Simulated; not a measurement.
# Si: two normal modes frozen in

A grid of calculations on Si (I4/mmm, No. 139; 4 atoms in the cell), to see where the energy is lowest and how it rises around there.

Method: DFT LDA, scalar-relativistic, plane waves, PAW.

7 further runs of the same task are left out: 7 set aside as unsound or not needed.

## Step 1: The system as given

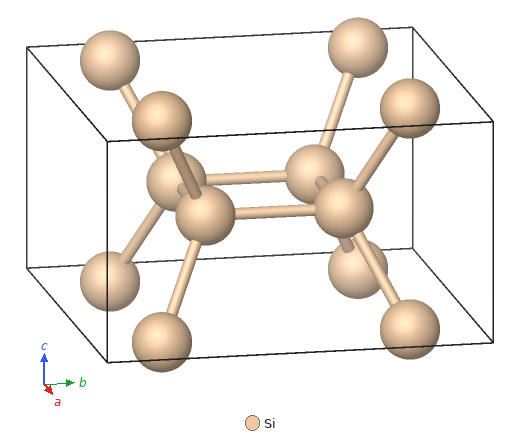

The starting structure, seen slightly off an axis (silicon light orange). Atoms on the faces are drawn again on the opposite ones. The cell drawn here is the conventional one.

Structure file:

```
Si
1.0
    -3.32544    3.32544    1.92239
     3.32544   -3.32544    1.92239
     3.32544    3.32544   -1.92239
Si
4
Direct
  0.17880 0.17880 0.35760
  0.82120 0.82120 0.64240
  0.17880 0.82120 0.00000
  0.82120 0.17880 0.00000
```

The structure comes from the Materials Project (structure only).

## Step 2: Probe: one point at the start

The input, input.yaml:

```yaml
crystal:
  lattice:
    - [-3.32544429, 3.32544429, 1.92238566]
    - [3.32544429, -3.32544429, 1.92238566]
    - [3.32544429, 3.32544429, -1.92238566]
  atoms:
    - { symbol: Si, position: [0.17880106, 0.17880106, 0.35760212] }
    - { symbol: Si, position: [0.82119894, 0.82119894, 0.64239788] }
    - { symbol: Si, position: [0.17880106, 0.82119894, 0.0] }
    - { symbol: Si, position: [0.82119894, 0.17880106, 0.0] }
basis:
  ecutwfc: 420
kpoints:
  mp_grid: { grid: [6, 6, 6] }
hamiltonian:
  xc: lda
  pseudopotentials: { kind: paw, paw: { folder: soft_1 } }
scf:
  occupations: { method: gaussian, width: 0.1 }
output:
  forces: true
  stress: true
  eigenvalues: true
```

Launch:

```sh
> dft run input.yaml --threads 1 --pin off --max-ram 2048MiB --backend cpu --events-out ev --progress --plain --runs-dir out
```

The program printed, cut to the lines that bear on the results:

```text
[...]
SCF converged after 7 iterations
Free energy (F): -2434.124447 eV
[...]
E sigma→0 (E₀):  -2434.124223 eV
Entropy (-TS):   -0.000449 eV (-0.112 meV/atom)
Fermi energy:    5.725867 eV
[...]
--- Forces (eV/Å), atoms counted from 1 ---
  atom   1  Si    -0.01637019    -0.01637019    -0.00000000
  atom   2  Si     0.01637019     0.01637019     0.00000000
  atom   3  Si     0.01637019    -0.01637019     0.00000000
  atom   4  Si    -0.01637019     0.01637019     0.00000000
[...]
--- Stress (GPa, compression-positive) ---
       -1.827039      -0.000000       0.000000
       -0.000000      -1.827039       0.000000
        0.000000       0.000000      -1.908439
  P = ⅓ Tr σ = -1.8542 GPa (-18.542 kbar)
--- Band table (eV; the first three rows and the last of 30) ---
  k-point 0: bands = ["-6.4128", "-2.1908", "0.0534", "0.0534", "1.8694", "4.1513", "4.1513", "5.0837", "7.0302", "7.1397", "7.1397", "7.8946"]
[...]
```

It took 4.3 s on 1 thread of Arm Neoverse N1, shared host; peak memory 0.29 GiB.

From the probe: pressure -1.9 GPa, largest force 0.02 eV/Å, gap on this mesh 0.19 eV. The gap decides the next run's mesh: 10×10×10 points and a smearing of 0.01 eV.

## Step 3: Full relaxation

Changes to input.yaml since step 2:

```diff
@@ -13,3 +13,3 @@
 kpoints:
-  mp_grid: { grid: [6, 6, 6] }
+  mp_grid: { grid: [10, 10, 10] }
 hamiltonian:
@@ -18,3 +18,3 @@
 scf:
-  occupations: { method: gaussian, width: 0.1 }
+  occupations: { method: gaussian, width: 0.01 }
 output:
@@ -23 +23,6 @@
   eigenvalues: true
+relax:
+  adjacent_minimum: "off"
+  f_tol: 0.005
+  max_steps: 80
+  cell: { stress_tol: 0.05 }
```

Launch:

```sh
> dft run input.yaml --threads 1 --pin off --max-ram 2048MiB --backend cpu --events-out ev --progress --plain --runs-dir out
```

The program printed:

```text
Warning: <dir> the record states the generating functional pbe (its physics header spells it `PBE`), which answers neither for hamiltonian.xc's functional nor for the lda family's — results may be inconsistent (PPs are generated against a specific XC)
Warning: RAYON_NUM_THREADS=1 ignored (pool sized by the plan → 1); use --threads N
Engine: dft, aarch64-unknown-linux-gnu
Pseudopotentials: kind: paw
Pseudopotential: Si, paw, valence charge 4, recommended cutoff 420 eV (normal), <dir>
Functional definition: SPW92
  exchange = slater_x
  correlation = pw_c
Crystal: 4 atoms, lattice volume = 85.035 Å³
Basis set: ecut = 420 eV, 1655 PW (Γ)
Bands: 12, of which v1, the nominal top of the filled ones, is band 8 counted from 1 (7 counted from 0)
Symmetry: 16 space group operations
Space group: I4/mmm (ITA 139), of the structure as read, at distance tolerance 4.4e-5 Å
k-points: 102 of 1000
Non-local potential: Si, projectors of the file, l = 0: 2, l = 1: 2, l = 2: 1
PAW form: soft (Blöchl's): semilocal exchange-correlation on the pseudo side does not see the compensation charge
PAW frozen core: Si, regenerated for the run's functional, and the local potential with it (the file was generated under x = pbe(κ = 0.804, μ = 0.2195149727645171), c = pbe(β = 0.06672455060314922))
PAW one-centre angular grid: Si, 110 points (default); XC on 64 Gauss nodes
Initial density: superposition of atomic densities (chi_scale 0.1, normalization cell)
Initial wavefunctions: pseudopotential atomic-orbital guess
Functional: x = slater, c = lda
SCF iter   1: F=—  HF=-2434.718072 eV  |F-HF|=—  |Δ(HF+E_count)|=         —  Δρ=4.48e-2  dr2=1.79e0  ethr=3.10e-3  ⟨swp⟩=7.5  Hψ=9956  notcnv=0
preconditioner: auto → none  [insulator: Δε(μ)=0.693 eV  Ē_g=7.890 eV  σ=0.010 eV  W_gap=1.00  n_scr=16 (ndim 8)  ℏωp=16.1 eV  f_vac=0.000  D(μ)=0.00/eV (n_scr^D=0)  ε∞_Penn≈5.2]
SCF iter   2: F=—  HF=-2434.197159 eV  |F-HF|=—  |Δ(HF+E_count)|=   5.21e-1  Δρ=1.82e-2  dr2=2.29e-1  ethr=3.10e-3  ⟨swp⟩=3.2  Hψ=3264  notcnv=0
SCF iter   3: F=—  HF=-2434.138554 eV  |F-HF|=—  |Δ(HF+E_count)|=   5.86e-2  Δρ=3.26e-3  dr2=1.37e-2  ethr=1.43e-3  ⟨swp⟩=3.0  Hψ=2306  notcnv=0
SCF iter   4: F=—  HF=-2434.134514 eV  |F-HF|=—  |Δ(HF+E_count)|=   4.04e-3  Δρ=7.62e-4  dr2=4.54e-4  ethr=8.55e-5  ⟨swp⟩=2.3  Hψ=2298  notcnv=0
SCF iter   5: F=—  HF=-2434.134437 eV  |F-HF|=—  |Δ(HF+E_count)|=   7.69e-5  Δρ=6.61e-5  dr2=2.08e-6  ethr=2.84e-6  ⟨swp⟩=2.3  Hψ=2342  notcnv=0
SCF iter   6: F=—  HF=-2434.134437 eV  |F-HF|=—  |Δ(HF+E_count)|=   1.56e-8  Δρ=8.25e-6  dr2=3.94e-8  ethr=6.25e-10  ⟨swp⟩=6.5  Hψ=6913  notcnv=0
SCF iter   7: F=-2434.134437 eV  HF=-2434.134437 eV  |F-HF|=1.86e-11  |Δ(HF+E_count)|=   3.04e-9  Δρ=9.23e-7  dr2=4.60e-10  ethr=2.46e-10  ⟨swp⟩=2.0  Hψ=4578  notcnv=0
SCF 1 converged in 7 iterations: F = -2434.134437 eV  dr2 = 4.60e-10
relax step   1: F+E_penalty+E_count = -2434.13443694 eV  Δ(F+E_penalty+E_count) = +0.000e0 eV  max|allowed force component| = 1.709e-2 eV/Å  Δτ_max = 0.0000 Å  P = -1.859 GPa  Ω = 85.035 Å³  (7 SCF iters, dr2 threshold 1.00e-7 eV, accepted)
Crystal: 4 atoms, lattice volume = 83.636 Å³
Initial density: handed on by an earlier stage of this run
Initial wavefunctions: those handed on with the density
iter 1 solved again at ethr=8.36e-6 eV; its pass at ethr=3.10e-3 eV (dr2=1.34e-3 eV) is discarded
SCF iter   1: F=—  HF=-2434.145334 eV  |F-HF|=—  |Δ(HF+E_count)|=         —  Δρ=1.05e-3  dr2=1.48e-3  ethr=8.36e-6  ⟨swp⟩=2.5  Hψ=10521  notcnv=0
preconditioner: auto → none  [insulator: Δε(μ)=0.233 eV  Ē_g=7.740 eV  σ=0.010 eV  W_gap=1.00  n_scr=16 (ndim 8)  ℏωp=16.2 eV  f_vac=0.000  D(μ)=0.00/eV (n_scr^D=0)  ε∞_Penn≈5.4]
SCF iter   2: F=—  HF=-2434.144779 eV  |F-HF|=—  |Δ(HF+E_count)|=   5.55e-4  Δρ=3.59e-4  dr2=1.39e-4  ethr=8.36e-6  ⟨swp⟩=2.7  Hψ=2349  notcnv=0
SCF iter   3: F=—  HF=-2434.144727 eV  |F-HF|=—  |Δ(HF+E_count)|=   5.21e-5  Δρ=7.21e-5  dr2=7.29e-6  ethr=8.71e-7  ⟨swp⟩=3.0  Hψ=2174  notcnv=0
SCF iter   4: F=-2434.144724 eV  HF=-2434.144724 eV  |F-HF|=1.60e-7  |Δ(HF+E_count)|=   2.39e-6  Δρ=2.26e-5  dr2=3.93e-7  ethr=2.50e-9  ⟨swp⟩=4.9  Hψ=7397  notcnv=0
SCF 2 converged in 4 iterations: F = -2434.144724 eV  dr2 = 3.93e-7
relax step   2: F+E_penalty+E_count = -2434.14472423 eV  Δ(F+E_penalty+E_count) = -1.029e-2 eV  max|allowed force component| = 7.699e-3 eV/Å  Δτ_max = 0.0009 Å  P = -0.447 GPa  Ω = 83.636 Å³  energy of the carried Pulay correction = +4.244e-5 eV  (4 SCF iters, dr2 threshold 4.00e-7 eV, accepted)
Crystal: 4 atoms, lattice volume = 83.175 Å³
Basis set: ecut = 420 eV, 1631 PW (Γ)
iter 1 solved again at ethr=9.15e-7 eV; its pass at ethr=3.10e-3 eV (dr2=1.46e-4 eV) is discarded
SCF iter   1: F=—  HF=-2434.145406 eV  |F-HF|=—  |Δ(HF+E_count)|=         —  Δρ=3.60e-4  dr2=1.59e-4  ethr=9.15e-7  ⟨swp⟩=2.3  Hψ=10101  notcnv=0
preconditioner: auto → none  [insulator: Δε(μ)=0.208 eV  Ē_g=7.755 eV  σ=0.010 eV  W_gap=1.00  n_scr=16 (ndim 8)  ℏωp=16.3 eV  f_vac=0.000  D(μ)=0.00/eV (n_scr^D=0)  ε∞_Penn≈5.4]
SCF iter   2: F=—  HF=-2434.145350 eV  |F-HF|=—  |Δ(HF+E_count)|=   5.62e-5  Δρ=1.34e-4  dr2=1.73e-5  ethr=9.15e-7  ⟨swp⟩=2.3  Hψ=2055  notcnv=0
SCF iter   3: F=—  HF=-2434.145344 eV  |F-HF|=—  |Δ(HF+E_count)|=   5.88e-6  Δρ=2.44e-5  dr2=8.39e-7  ethr=1.08e-7  ⟨swp⟩=2.5  Hψ=2087  notcnv=0
SCF iter   4: F=-2434.145344 eV  HF=-2434.145344 eV  |F-HF|=1.72e-8  |Δ(HF+E_count)|=   2.46e-7  Δρ=8.06e-6  dr2=4.92e-8  ethr=2.50e-9  ⟨swp⟩=6.3  Hψ=6437  notcnv=0
SCF 3 converged in 4 iterations: F = -2434.145344 eV  dr2 = 4.92e-8
relax step   3: F+E_penalty+E_count = -2434.14534385 eV  Δ(F+E_penalty+E_count) = -6.196e-4 eV  max|allowed force component| = 3.536e-3 eV/Å  Δτ_max = 0.0013 Å  P = +0.023 GPa  Ω = 83.175 Å³  energy of the carried Pulay correction = +5.659e-5 eV  (4 SCF iters, dr2 threshold 4.00e-7 eV, accepted)
Initial wavefunctions: pseudopotential atomic-orbital guess (no wavefunctions were taken with the density)
iter 1 solved again at ethr=2.08e-7 eV; its pass at ethr=3.10e-3 eV (dr2=3.33e-5 eV) is discarded
SCF iter   1: F=—  HF=-2434.145291 eV  |F-HF|=—  |Δ(HF+E_count)|=         —  Δρ=9.94e-6  dr2=5.53e-8  ethr=2.08e-7  ⟨swp⟩=3.0  Hψ=13905  notcnv=0
preconditioner: auto → none  [insulator: Δε(μ)=0.203 eV  Ē_g=7.752 eV  σ=0.010 eV  W_gap=1.00  n_scr=16 (ndim 8)  ℏωp=16.3 eV  f_vac=0.000  D(μ)=0.00/eV (n_scr^D=0)  ε∞_Penn≈5.4]
SCF iter   2: F=—  HF=-2434.145291 eV  |F-HF|=—  |Δ(HF+E_count)|=   1.23e-7  Δρ=4.65e-6  dr2=9.30e-9  ethr=3.46e-10  ⟨swp⟩=2.2  Hψ=2088  notcnv=0
SCF iter   3: F=—  HF=-2434.145291 eV  |F-HF|=—  |Δ(HF+E_count)|=   2.57e-9  Δρ=1.37e-6  dr2=1.44e-9  ethr=5.82e-11  ⟨swp⟩=2.1  Hψ=1994  notcnv=0
SCF iter   4: F=-2434.145291 eV  HF=-2434.145291 eV  |F-HF|=1.36e-12  |Δ(HF+E_count)|=  3.14e-11  Δρ=1.02e-7  dr2=5.02e-12  ethr=1.00e-12  ⟨swp⟩=3.9  Hψ=5642  notcnv=0
SCF 4 converged in 4 iterations: F = -2434.145291 eV  dr2 = 5.02e-12
relax step   4: F+E_penalty+E_count = -2434.14529118 eV  Δ(F+E_penalty+E_count) = +5.266e-5 eV  max|allowed force component| = 3.568e-3 eV/Å  Δτ_max = 0.0000 Å  P = +0.023 GPa  Ω = 83.175 Å³  stress off target by 4.76e-2 GPa  SCF on the basis re-selected at this cell (its energy is not comparable with the rows above)  (4 SCF iters)
basis re-selected at this cell: Δ(F+E_penalty+E_count) = +5.266e-5 eV, ΔP = -0.000 GPa vs the last step (what re-selecting the basis moved, of the pressure what is left beyond the Pulay correction that the steps carried, after the strain that the cell walked since its last selection, with what the two solves' SCF thresholds leave and, on support functions, any second-order correction that the steps lacked; it is no measure of the basis error at this ecutwfc). This SCF's stress stands 4.76e-2 GPa from its target on what of the cell is left free (relax.cell.stress_tol is 5.00e-2 GPa) and its largest allowed force component is 3.57e-3 eV/Å (relax.f_tol is 5.00e-3 eV/Å): within both
SCF converged after 4 iterations
Free energy (F): -2434.145291 eV
Harris-Foulkes:  -2434.145291 eV  (|F-HF|=1.36e-12)
Internal energy: -2434.145291 eV  (E = F + TS)
E sigma→0 (E₀):  -2434.145291 eV
Fermi energy:    5.966669 eV
--- Per-component energies (eV) ---
  E_band       = 9.215865
  E_kinetic    = 163.376049
  E_local      = -128.114962  (includes V_loc(G=0)·N_el)
  E_nonlocal   = 95.758038
  E_hartree    = 39.346123
  E_xc         = -224.112256
  E_vxc        = -192.286106  (∫ρ·V_xc dr)
  E_paw        = -1939.950454  (= ΣΔE_a)
  E_vpaw       = -8.209538  (= ΣTr[D̂ρ^β])
  E_aug_tail   = 0.000145  (compensation charges beyond the density's cutoff)
  E_ewald      = -440.785297
  E_core_change = 0.337323  (= ΣΔE_core)
  E_smearing   = -0.000000  (= −TS)
  E_closure    = 0.000000  (closes the sum)
  Σ components = -2434.145291   (vs F -2434.145291, Δ=0.00e0)
--- Forces (eV/Å), atoms counted from 1 ---
  atom   1  Si    -0.00356833    -0.00356833     0.00000000
  atom   2  Si     0.00356833     0.00356833     0.00000000
  atom   3  Si     0.00356833    -0.00356833     0.00000000
  atom   4  Si    -0.00356833     0.00356833    -0.00000000
  max |Σ_I F_I| component: 3.64e-17 eV/Å
--- Stress (GPa, compression-positive) ---
        0.047613       0.000000       0.000000
        0.000000       0.047613       0.000000
        0.000000       0.000000      -0.026417
  P = ⅓ Tr σ = 0.0229 GPa (0.229 kbar)
--- Band table (eV; the first three rows and the last of 102) ---
  k-point 0: bands = ["-6.3406", "-2.0227", "0.2241", "0.2241", "2.0090", "4.3492", "4.3492", "5.2938", "7.2339", "7.4193", "7.4193", "8.1182"]
  k-point 1: bands = ["-6.2845", "-2.2633", "0.2343", "0.2686", "2.3104", "4.2819", "4.3351", "4.9370", "7.0910", "7.4134", "7.8157", "8.0373"]
  k-point 2: bands = ["-6.1185", "-2.8258", "0.2843", "0.3967", "2.9792", "4.1283", "4.2702", "4.2992", "6.6608", "7.8615", "7.9018", "7.9266"]
  k-point 101: bands = ["-4.0883", "-4.0883", "-3.4119", "0.6935", "2.8663", "5.6385", "5.8653", "5.8653", "6.1264", "9.1666", "9.3425", "9.8671"]
--- Relaxed structure (3 steps of the walk, 3 accepted, 1 SCFs on fresh bases) ---
  F+E_penalty+E_count = -2434.14529118 eV   max|allowed force component| = 3.568e-3 eV/Å   (the final SCF, on the basis selected at the relaxed cell)
  cell:  # Å, volume = 83.1748 Å³
    - [-3.3010168806719764, 3.3010168806719764, 1.9082539665450269]
    - [3.3010168806719764, -3.3010168806719764, 1.9082539665450269]
    - [3.3010168806719764, 3.3010168806719764, -1.9082539665450269]
  atoms:
    - { symbol: Si, position: [0.1788454376104851, 0.1788454376104851, 0.3576908752209702] }
    - { symbol: Si, position: [0.821154562389515, 0.821154562389515, 0.6423091247790298] }
    - { symbol: Si, position: [0.17884543761048505, 0.8211545623895149, 0.0] }
    - { symbol: Si, position: [0.8211545623895149, 0.17884543761048505, 0.0] }
```

It took 48 s on 1 thread of Arm Neoverse N1, shared host; peak memory 0.38 GiB.

Step by step:

```
step  energy from step 1 (eV/cell)  largest force component (eV/Å)  pressure (GPa)  volume (Å³)
   1                        0.0000                          0.0171           -1.86        85.04
   2                       -0.0103                          0.0077           -0.45        83.64
   3                       -0.0109                          0.0035            0.02        83.17
   4                       -0.0109                          0.0036            0.02        83.17
```

Step 1 is the start. Step 4 repeats the geometry before it on a plane-wave basis chosen anew for that cell, so its energy need not be comparable with the rows above.

Lengths and angles in the start's conventional setting:

|  | before | after | change |
| --- | --- | --- | --- |
| a (Å) | 6.651 | 6.602 | -0.7 % |
| b (Å) | 6.651 | 6.602 | -0.7 % |
| c (Å) | 3.845 | 3.817 | -0.7 % |
| volume (Å³/atom) | 21.26 | 20.79 | -2.2 % |
| shortest distance (Å) | 2.343 | 2.325 | -0.8 % |
| space group (0.01 Å) | I4/mmm | I4/mmm | same |

Forces and stress were held to the start's 16 operations: a distortion of lower symmetry was not tested.

(Part 1 of 3 ends here.)
